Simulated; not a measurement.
**GeF4 (model structure): what the settings do to the optical spectrum**

Aim: to see which settings the spectrum of GeF4 (model structure) depends on, and what each costs. The structure is a model built here, which may or may not match a known phase.

Method: DFT, PBE, plane-wave PAW, default files, scalar-relativistic, independent-particle optical response without local fields.

## 1. Starting point

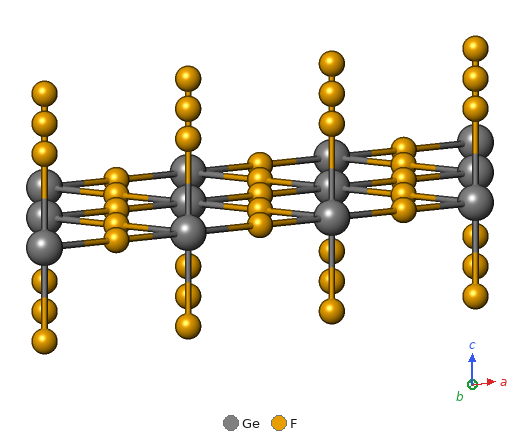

The starting structure, seen nearly edge on (germanium grey, fluorine orange). 3×2×1 cells are drawn. Some periodic images of atoms are drawn too.

The cell holds 5 atoms: 1 Ge and 4 F. Cell: a = 3.861 Å, b = 5.461 Å, c = 30.967 Å, α = 90.0°, β = 90.0°, γ = 45.0°. All Sn replaced by Ge in a single layer of SnF4. Vacuum lies along c. The height across the vacuum is the one that the program set for its solve, not the one typed.

## 2. Relaxation

Spectra hang on bond lengths, so the cell is first brought to its minimum.

This step: DFT, PBE, plane-wave PAW, default files, scalar-relativistic, relaxation.

The input, input.yaml:

```yaml
crystal:
  lattice:
    - [3.86129428, 0.0, 0.0]
    - [3.86129428, 3.86129428, 0.0]
    - [0.0, 0.0, 19.75882]
  atoms:
    - { symbol: Ge, position: [0.0, 0.0, 0.5] }
    - { symbol: F, position: [0.5, 0.5, 0.5] }
    - { symbol: F, position: [0.5, 0.0, 0.5] }
    - { symbol: F, position: [0.0, 0.0, 0.59068561] }
    - { symbol: F, position: [0.0, 0.0, 0.40931439] }
  periodic: [true, true, false]
kpoints:
  mp_grid: { grid: [10, 10, 1] }
scf:
  occupations: { method: fermi_dirac, width: 0.05 }
hamiltonian:
  xc: pbe
  pseudopotentials: { kind: paw }
output:
  forces: true
  stress: true
relax:
  f_tol: 0.02
  max_steps: 50
  cell: {}
```

Command:

```bash
dft run input.yaml --threads 4 --pin off --max-ram 8192MiB --backend cpu --events-out ev --progress --plain --runs-dir out
```

Numbers of over 12 decimals in the logs are rounded to 6 here.

The program printed:

```text
[...]
cell:  # Å, volume = 457.5537 Å³
    - [3.843872, 0, 0.0]
    - [3.843872, 3.843872, 0.0]
    - [0.0, 0.0, 30.967363]
  atoms:
    - { symbol: Ge, position: [0, 0, 0.319027] }
    - { symbol: F, position: [0.5, 0.5, 0.319027] }
    - { symbol: F, position: [0.5, 0, 0.319027] }
    - { symbol: F, position: [0, 0, 0.374387] }
    - { symbol: F, position: [0, 0, 0.263666] }
[key lines of the parts left out:]
SCF converged after 7 iterations
Free energy (F): -7528.724501 eV
Fermi energy:    -8.375528 eV
P = ½ c Tr σ = -0.0312 N/m
```

Elapsed: 15 s, on 4 threads of Intel Xeon Platinum 8375C at 2.90GHz (Ice Lake), shared host; peak memory 0.9 GiB.

With the open boundary the program solves in a cell lengthened to 31.0 Å along the normal; volumes below are of that cell.

The steps of the relaxation:

| step | energy less that of the first step (eV) | largest force component (eV/Å) | volume (Å³) |
| --- | --- | --- | --- |
| 1 | 0.0000 | 1.8452 | 461.71 |
| 2 | -0.1205 | 0.9931 | 459.09 |
| 3 | -0.1587 | 0.2752 | 457.24 |
| 4 | -0.1610 | 0.0109 | 457.55 |
| 5* | -0.1582 | 0.0104 | 457.55 |

Relaxation steps marked * repeat the geometry before them on a plane-wave basis chosen anew for their cell, so energy and pressure can jump there.

The run keeps the 16 symmetry operations that it works with, so distortions that break them were not tested.

| cell as run | before | after | change |
| --- | --- | --- | --- |
| a (Å) | 3.861 | 3.844 | -0.5 % |
| b (Å) | 5.461 | 5.436 | -0.5 % |

The atoms that moved most (Å, along periodic axes as changes of fractional coordinates times the final cell, across vacuum about the mean position):

| atom | dx | dy | dz | length |
| --- | --- | --- | --- | --- |
| F5 | 0.000 | 0.000 | 0.077 | 0.077 |
| F4 | 0.000 | 0.000 | -0.077 | 0.077 |

Final coordinates:

```cif
data_structure
_symmetry_space_group_name_H-M 'P 1'
_symmetry_Int_Tables_number 1
_cell_length_a 3.8439
_cell_length_b 5.4361
_cell_length_c 30.9674
_cell_angle_alpha 90.000
_cell_angle_beta 90.000
_cell_angle_gamma 45.000
_cell_volume 457.55
loop_
_atom_site_label
_atom_site_type_symbol
_atom_site_fract_x
_atom_site_fract_y
_atom_site_fract_z
_atom_site_occupancy
Ge1 Ge 0.00000 0.00000 0.31903 1
F2 F 0.50000 0.50000 0.31903 1
F3 F 0.50000 0.00000 0.31903 1
F4 F 0.00000 0.00000 0.37439 1
F5 F 0.00000 0.00000 0.26367 1
```

The relaxation ends with a largest force component of 0.010 eV/Å.

## 3. Spectrum

With the density converged, the vertical transitions are summed over the zone.

This step: DFT, PBE, plane-wave PAW, default files, scalar-relativistic, independent-particle optical response without local fields.

The input, input.yaml:

```yaml
crystal:
  lattice:
    - [3.8438722143, 0.0, 0.0]
    - [3.8438722143, 3.8438722143, 0.0]
    - [0.0, 0.0, 18.43]
  atoms:
    - { symbol: Ge, position: [0.0, 0.0, 0.5] }
    - { symbol: F, position: [0.5, 0.5, 0.5] }
    - { symbol: F, position: [0.5, 0.0, 0.5] }
    - { symbol: F, position: [0.0, 0.0, 0.5930203843] }
    - { symbol: F, position: [0.0, 0.0, 0.4069796157] }
kpoints:
  mp_grid: { grid: [10, 10, 1] }
scf:
  occupations: { method: fixed }
hamiltonian:
  xc: pbe
  pseudopotentials: { kind: paw }
output:
  optics:
    e_range: [0, 15]
    de: 0.05
    sigma: 0.1
    nscf_kmesh: { grid: [14, 14, 1] }
    bands: { spectra_wanted_up_to: 15 }
```

The program printed:

```text
[...]
Crystal: 5 atoms, lattice volume = 272.310 Å³
Basis set: ecut = 420 eV, 5341 PW (Γ)
Bands: 26, of which v1, the nominal top of the filled ones, is band 21 counted from 1 (20 counted from 0)
[...]
k-points: 21 of 100
[...]
SCF 1 converged in 9 iterations: F = -7528.724794 eV  dr2 = 2.43e-12
[...]
SCF converged after 9 iterations
Free energy (F): -7528.724794 eV
[...]
Fermi energy:    -7.975093 eV
[...]
(head of the table of spectra)
# eps_inf(xx yy zz) = 1.328278 1.328278 1.374278
# eps_inf_bands = all
# eps_inf_summed_bands(xx yy zz) = 1.263989 1.263989 1.313028
# eps_inf_completed(xx yy zz) = 1.328278 1.328278 1.374278
# k_sum = mesh_cells
# eps2_relative_error = 0.0008
# eps_inf_relative_error = 0.0070
# f_sum_n_eff(xx yy zz) = 9.412910 9.412910 9.937684 of n_electrons = 42.000000
# f_sum_n_eff_momentum_only(xx yy zz) = 8.967137 8.967137 9.637980
# n_bands = 50
# n_bands_set_by = photon_energy
# valid_up_to_ev = 19.353103
# evaluated_top_ev = 46.450000
# all_electron_strengths = true
# band_completion = completed
# lanczos_steps = 10
# wanted_up_to_ev = 15.000000
# change_inside_cells = 0.0016 (estimated)
```

The job ended after 19 s (4 threads; peak memory 1.2 GiB).

Read-outs, printed or worked out from the files:

- static polarisability along x: 0.4815 Å
- onset (0.5 % absorbance, or the direct gap if higher): 4.695 eV
- strongest absorbance peak: 11.48 eV
- peak absorbance: 6.449 %
- least direct gap on the mesh: 4.677 eV
- bands summed: 50
- spectra valid up to: 19.35 eV
- program's estimate of the k-sum error in Im epsilon: 0.08 %
- electrons in the f-sum: 9.413

The absorbance of the free sheet, E ∥ x or y has structure finer than the step of the table below, so its rows give means over 1 eV, whole bins alone (the curve runs from 0 to 15 eV). Peaks (eV: height): 8.2: 3.18, 10.8: 6.20, 11.5: 6.43, 12.2: 4.89, 13.5: 5.67.

Absorbance of the free sheet, E ∥ x or y against photon energy; means over each step:

| photon energy (eV) | absorbance of the free sheet, E ∥ x or y (%) |
| --- | --- |
| 4 | 1.5e-4 |
| 5 | 0.623 |
| 6 | 1.19 |
| 7 | 1.53 |
| 8 | 1.69 |
| 9 | 0.486 |
| 10 | 2.35 |
| 11 | 5.48 |
| 12 | 4.58 |
| 13 | 4.24 |
| 14 | 3.84 |

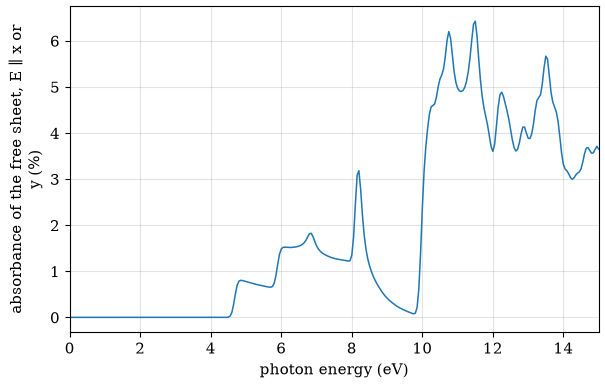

Absorbance of the free sheet, E ∥ x or y, plotted against photon energy.

## 4. Spin-orbit coupling

Spin-orbit coupling splits p, d and f bands, most on heavy atoms, and doubles the states to solve for.

This step: DFT, PBE, plane-wave PAW, default files, with spin-orbit coupling, independent-particle optical response without local fields.

Edit input.yaml of step 3 so:

```diff
@@ -17,3 +17,6 @@
   xc: pbe
-  pseudopotentials: { kind: paw }
+  pseudopotentials: { kind: paw_fr }
+magnetization:
+  noncollinear: true
+  spin_orbit: true
 output:
```

The program printed:

```text
[...]
Crystal: 5 atoms, lattice volume = 272.310 Å³
Basis set: ecut = 420 eV, 5341 PW (Γ)
Bands: 52, of which v1, the nominal top of the filled ones, is band 42 counted from 1 (41 counted from 0)
[...]
k-points: 21 of 100
[...]
SCF 1 converged in 11 iterations: F = -7528.832258 eV  dr2 = 1.12e-12
[...]
SCF converged after 11 iterations
Magnetization: |M| = 0.0000 μB,  M = (+0.0000, +0.0000, +0.0000) μB
[...]
Free energy (F): -7528.832258 eV
[...]
Fermi energy:    -7.959537 eV
[...]
(head of the table of spectra)
# eps_inf(xx yy zz) = 1.328397 1.328397 1.374316
# eps_inf_bands = all
# eps_inf_summed_bands(xx yy zz) = 1.263430 1.263430 1.312291
# eps_inf_completed(xx yy zz) = 1.328397 1.328397 1.374316
# k_sum = mesh_cells
# eps2_relative_error = 0.0008
# eps_inf_relative_error = 0.0067
# f_sum_n_eff(xx yy zz) = 9.345800 9.345800 9.860754 of n_electrons = 42.000000
# f_sum_n_eff_momentum_only(xx yy zz) = 8.916835 8.916835 9.576813
# n_bands = 99
# n_bands_set_by = photon_energy
# valid_up_to_ev = 19.342514
# evaluated_top_ev = 46.550000
# all_electron_strengths = true
# band_completion = completed
# lanczos_steps = 11
# wanted_up_to_ev = 15.000000
# change_inside_cells = 0.0016 (estimated)
```

It took 2.6 min on 4 threads; peak memory 2.9 GiB.

Numbers from this step:

```
static polarisability along x                         : 0.4816 Å
onset (0.5 % absorbance, or the direct gap if higher) : 4.697 eV
peak absorbance                                       : 6.444 %
least direct gap on the mesh                          : 4.660 eV
bands summed                                          : 99
spectra valid up to                                   : 19.34 eV
electrons in the f-sum                                : 9.346
```

The absorbance of the free sheet has structure finer than the step of the table below, so its rows give means over 0.5 eV, whole bins alone (the curve runs from 0 to 15 eV). Peaks (eV: height): base run 8.20: 3.18, 10.75: 6.20, 11.50: 6.43, 12.25: 4.89, 13.50: 5.67; spin-orbit coupling 8.20: 3.18, 10.75: 6.14, 11.50: 6.40, 12.25: 4.79, 13.50: 5.62.

The runs together. Absorbance of the free sheet against photon energy; means over each step:

| photon energy (eV) | base run (%) | spin-orbit coupling (%) |
| --- | --- | --- |
| 4.0 | 0 | 0 |
| 4.5 | 0.131 | 0.131 |
| 5.0 | 0.765 | 0.765 |
| 5.5 | 0.682 | 0.684 |
| 6.0 | 1.29 | 1.28 |
| 6.5 | 1.57 | 1.57 |
| 7.0 | 1.58 | 1.59 |
| 7.5 | 1.29 | 1.29 |
| 8.0 | 1.87 | 1.87 |
| 8.5 | 1.31 | 1.31 |
| 9.0 | 0.435 | 0.437 |
| 9.5 | 0.157 | 0.158 |
| 10.0 | 2.25 | 2.26 |
| 10.5 | 5.19 | 5.20 |
| 11.0 | 5.25 | 5.26 |
| 11.5 | 5.62 | 5.61 |
| 12.0 | 4.18 | 4.18 |
| 12.5 | 4.15 | 4.12 |
| 13.0 | 4.09 | 4.09 |
| 13.5 | 5.08 | 5.05 |
| 14.0 | 3.58 | 3.58 |
| 14.5 | 3.32 | 3.34 |

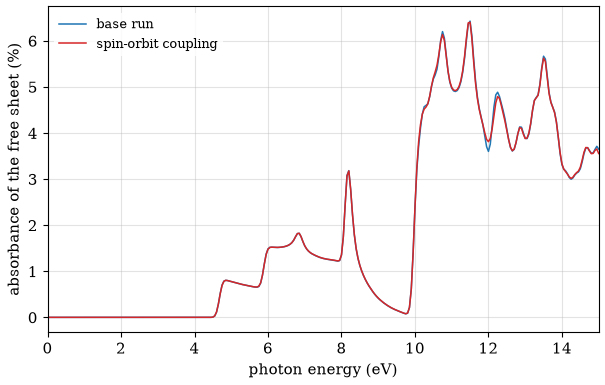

Absorbance of the free sheet against photon energy.

The static polarisability hardly moves (0.4815 to 0.4816 Å), the least direct gap goes from 4.68 to 4.66 eV, the onset stays at 4.70 eV and the strongest peak stays at 11.5 eV, at 8.1 times the base run's time.

## 5. Biaxial strain, x +4.0 %, y +4.0 %

Deforming the cell changes overlaps and with them gaps and oscillator strengths.

This step: DFT, PBE, plane-wave PAW, default files, scalar-relativistic, independent-particle optical response without local fields.

input.yaml, the sections that differ from step 4:

```yaml
crystal:
  lattice:
    - [3.9976271029, 0.0, 0.0]
    - [3.9976271029, 3.9976271029, 0.0]
    - [0.0, 0.0, 18.43]
  atoms:
    - { symbol: Ge, position: [0.0, 0.0, 0.5] }
    - { symbol: F, position: [0.5, 0.5, 0.5] }
    - { symbol: F, position: [0.5, 0.0, 0.5] }
    - { symbol: F, position: [0.0, 0.0, 0.5930203843] }
    - { symbol: F, position: [0.0, 0.0, 0.4069796157] }
kpoints:
  mp_grid: { grid: [9, 9, 1] }
hamiltonian:
  xc: pbe
  pseudopotentials: { kind: paw }
# scf, output: as in step 4
# magnetization: removed
```

The program printed:

```text
[...]
Crystal: 5 atoms, lattice volume = 294.530 Å³
Basis set: ecut = 420 eV, 5757 PW (Γ)
Bands: 26, of which v1, the nominal top of the filled ones, is band 21 counted from 1 (20 counted from 0)
[...]
k-points: 15 of 81
[...]
SCF 1 converged in 9 iterations: F = -7528.582685 eV  dr2 = 3.90e-12
[...]
SCF converged after 9 iterations
Free energy (F): -7528.582685 eV
[...]
Fermi energy:    -8.112807 eV
[...]
(head of the table of spectra)
# eps_inf(xx yy zz) = 1.342721 1.342721 1.378363
# eps_inf_bands = all
# eps_inf_summed_bands(xx yy zz) = 1.281783 1.281783 1.320982
# eps_inf_completed(xx yy zz) = 1.342721 1.342721 1.378363
# k_sum = mesh_cells
# eps2_relative_error = 0.0007
# eps_inf_relative_error = 0.0066
# f_sum_n_eff(xx yy zz) = 9.207281 9.207281 9.882507 of n_electrons = 42.000000
# f_sum_n_eff_momentum_only(xx yy zz) = 8.885046 8.885046 9.683688
# n_bands = 52
# n_bands_set_by = photon_energy
# valid_up_to_ev = 19.282372
# evaluated_top_ev = 46.050000
# all_electron_strengths = true
# band_completion = completed
# lanczos_steps = 10
# wanted_up_to_ev = 15.000000
# change_inside_cells = 0.0015 (estimated)
```

Elapsed: 22 s, on 4 threads; peak memory 1.2 GiB.

This step gave:

- static polarisability along x: 0.5026 Å
- onset (0.5 % absorbance, or the direct gap if higher): 4.336 eV
- strongest absorbance peak: 10.78 eV
- peak absorbance: 6.833 %
- least direct gap on the mesh: 4.328 eV
- bands summed: 52
- spectra valid up to: 19.28 eV
- program's estimate of the k-sum error in Im epsilon: 0.07 %
- electrons in the f-sum: 9.207

The atoms keep their fractional positions in the strained cell; they aren't relaxed.

The absorbance of the free sheet has structure finer than the step of the table below, so its rows give means over 0.5 eV, whole bins alone (the curve runs from 0 to 15 eV). Peaks (eV: height): base run 8.20: 3.18, 10.75: 6.20, 11.50: 6.43, 12.25: 4.89, 13.50: 5.67; biaxial strain, x +4.0 %, y +4.0 % 6.25: 1.73, 7.60: 4.24, 9.45: 4.06, 10.80: 6.80, 13.40: 4.74.

The runs together. The absorbance of the free sheet by photon energy; means over each step:

| photon energy (eV) | base run (%) | biaxial strain, x +4.0 %, y +4.0 % (%) |
| --- | --- | --- |
| 3.5 | 0 | 0 |
| 4.0 | 0 | 0.0100 |
| 4.5 | 0.131 | 0.733 |
| 5.0 | 0.765 | 1.45 |
| 5.5 | 0.682 | 1.49 |
| 6.0 | 1.29 | 1.52 |
| 6.5 | 1.57 | 1.27 |
| 7.0 | 1.58 | 0.716 |
| 7.5 | 1.29 | 2.37 |
| 8.0 | 1.87 | 1.02 |
| 8.5 | 1.31 | 0.720 |
| 9.0 | 0.435 | 2.96 |
| 9.5 | 0.157 | 3.35 |
| 10.0 | 2.25 | 2.10 |
| 10.5 | 5.19 | 4.44 |
| 11.0 | 5.25 | 5.53 |
| 11.5 | 5.62 | 4.17 |
| 12.0 | 4.18 | 3.36 |
| 12.5 | 4.15 | 3.13 |
| 13.0 | 4.09 | 3.29 |
| 13.5 | 5.08 | 3.82 |
| 14.0 | 3.58 | 2.48 |
| 14.5 | 3.32 | 2.84 |

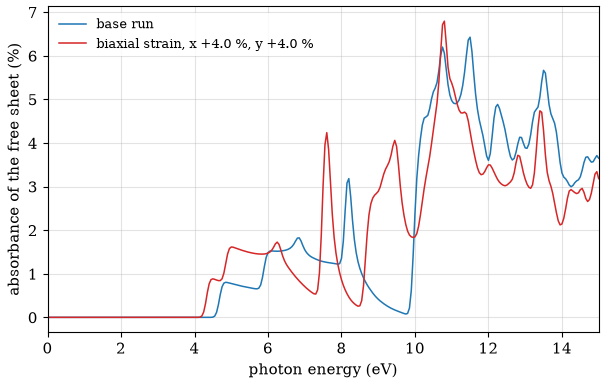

Absorbance of the free sheet, plotted against photon energy.

The static polarisability goes from 0.481 to 0.503 Å, the least direct gap goes from 4.68 to 4.33 eV, the onset goes from 4.70 to 4.34 eV and the strongest peak, at 11.5 eV before, now lies at 10.8 eV, at about the same cost.

## 6. Another setting tried

In this try the input is made faulty on purpose, to show what that does.

Edit input.yaml of step 5 so:

```diff
@@ -2,4 +2,4 @@
   lattice:
-    - [3.9976271029, 0.0, 0.0]
-    - [3.9976271029, 3.9976271029, 0.0]
+    - [3.8438722143, 0.0, 0.0]
+    - [3.8438722143, 3.8438722143, 0.0]
     - [0.0, 0.0, 18.43]
@@ -12,5 +12,6 @@
 kpoints:
-  mp_grid: { grid: [9, 9, 1] }
+  mp_grid: { grid: [10, 10, 1] }
 scf:
   occupations: { method: fixed }
+  max_iter: 60
 hamiltonian:
@@ -23,3 +24,4 @@
     sigma: 0.1
-    nscf_kmesh: { grid: [14, 14, 1] }
+    nscf_kmesh: { grid: [1, 1, 1] }
     bands: { spectra_wanted_up_to: 15 }
+    kdotp_interpolation: "off"
```

The program printed:

```text
[...]
Crystal: 5 atoms, lattice volume = 272.310 Å³
Basis set: ecut = 420 eV, 5341 PW (Γ)
Bands: 26, of which v1, the nominal top of the filled ones, is band 21 counted from 1 (20 counted from 0)
Symmetry: 16 space group operations
[...]
k-points: 21 of 100
[...]
SCF iter   1: F=—  HF=-7528.723343 eV  |F-HF|=—  |Δ(HF+E_count)|=         —  Δρ=1.17e-3  dr2=1.49e-3  ethr=1.77e-3  ⟨swp⟩=4.9  Hψ=2133  notcnv=0  defer=52
[...]
SCF iter   9: F=-7528.724794 eV  HF=-7528.724794 eV  |F-HF|=7.28e-12  |Δ(HF+E_count)|=  1.64e-11  Δρ=3.89e-8  dr2=2.43e-12  ethr=1.00e-12  ⟨swp⟩=11.3  Hψ=2110  notcnv=0
SCF 1 converged in 9 iterations: F = -7528.724794 eV  dr2 = 2.43e-12
[...]
NSCF: frozen V_eff on 1 k-points
WARN: output.optics: on 1 of the rows wanted, those up to 15.000 eV, the energy-loss function is not bounded in the bands left out, and is left empty along some axis. In full: what the bands over the 50 summed would add to eps1, eps2 and the energy-loss function is held between a lower and an upper bound (13 Lanczos steps). eps1, eps2 and their loss function (loss_summed_bands) are given on every row as the summed ba [...]
SCF converged after 9 iterations
Free energy (F): -7528.724794 eV
[...]
Internal energy: -7528.724794 eV  (E = F + TS)
E sigma→0 (E₀):  -7528.724794 eV
Fermi energy:    -7.975093 eV
[...]
--- Band table (eV; the first three rows and the last of 21) ---
  k-point 0: bands = [... 17 lower, -8.5399, -8.5399, -8.3022, -8.3022, -3.6251, 1.8404, 1.9001, 2.7531, ... 1 higher]
  k-point 1: bands = [... 17 lower, -8.5379, -8.4479, -8.3390, -8.3022, -3.4905, 1.9460, 1.9960, 2.8552, ... 1 higher]
  k-point 2: bands = [... 17 lower, -8.5323, -8.4353, -8.3020, -8.2740, -3.0983, 2.2537, 2.2834, 3.1487, ... 1 higher]
  k-point 20: bands = [... 17 lower, -8.9237, -8.7933, -7.9751, -7.9751, 0.5797, 1.3960, 1.3960, 4.9769, ... 1 higher]
```

Wall time 3.2 s (4 threads); peak memory 0.66 GiB; 11 s of CPU time.

Reading the cycles: dr2 is the Hartree energy of the density residual (eV), the measure of convergence; HF is the Harris–Foulkes estimate of the energy, which meets the free energy F at convergence.

The run finished. A setting was moved off its sound value on purpose, so it serves as a test and not as the result.

The fault put into the input: one k-point with the interpolation off (output.optics.kdotp_interpolation = "off" and output.optics.nscf_kmesh.grid = [1, 1, 1]).

The base run's input doesn't have this fault.

The static polarisability goes from 0.481 to 0.681 Å and the least direct gap stays at 4.68 eV, in 17 % of the base run's time.

The runs together. The absorbance of the free sheet by photon energy; read off at these points:

| photon energy (eV) | sound run (%) | this run (%) |
| --- | --- | --- |
| 4.00 | 0 | 0 |
| 4.50 | 0.00499 | 0.979 |
| 4.70 | 0.521 | 18.3 |
| 5.00 | 0.776 | 7.5e-4 |
| 5.50 | 0.679 | 0 |
| 5.90 | 1.16 | 19.7 |
| 6.00 | 1.48 | 6.33 |
| 6.50 | 1.55 | - |
| 7.00 | 1.55 | - |
| 7.50 | 1.28 | - |
| 8.00 | 1.35 | - |
| 8.20 | 3.18 | - |
| 8.50 | 1.12 | - |
| 9.00 | 0.417 | - |
| 9.50 | 0.153 | - |
| 10.00 | 2.38 | - |
| 10.50 | 5.17 | - |
| 10.75 | 6.20 | - |
| 11.00 | 4.97 | - |
| 11.50 | 6.43 | - |
| 12.00 | 3.60 | - |
| 12.25 | 4.89 | - |
| 12.50 | 4.09 | - |
| 13.00 | 3.89 | - |
| 13.50 | 5.67 | - |
| 14.00 | 3.31 | - |
| 14.50 | 3.22 | - |
| 15.00 | 3.65 | - |

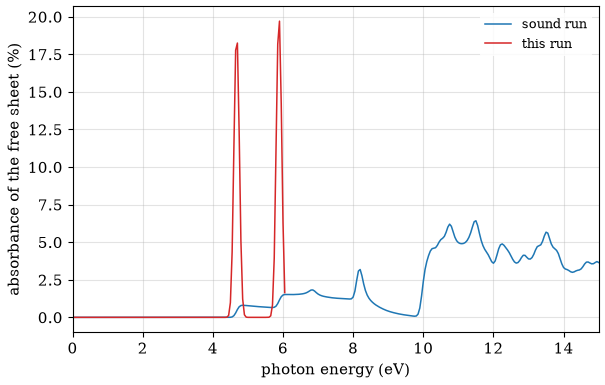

Absorbance of the free sheet, plotted against photon energy.

(Continued in part 2 of 2.)

[Logs are printed without paths, hosts, clocks, repeated set-up lines and the standing remarks that a program may print on its own settings, such as how far it seeks lower states.]

[Hosts, paths, dates, database ids (printed as entryN), source tags and the programs' standing remarks are cut or masked in the printed files.]
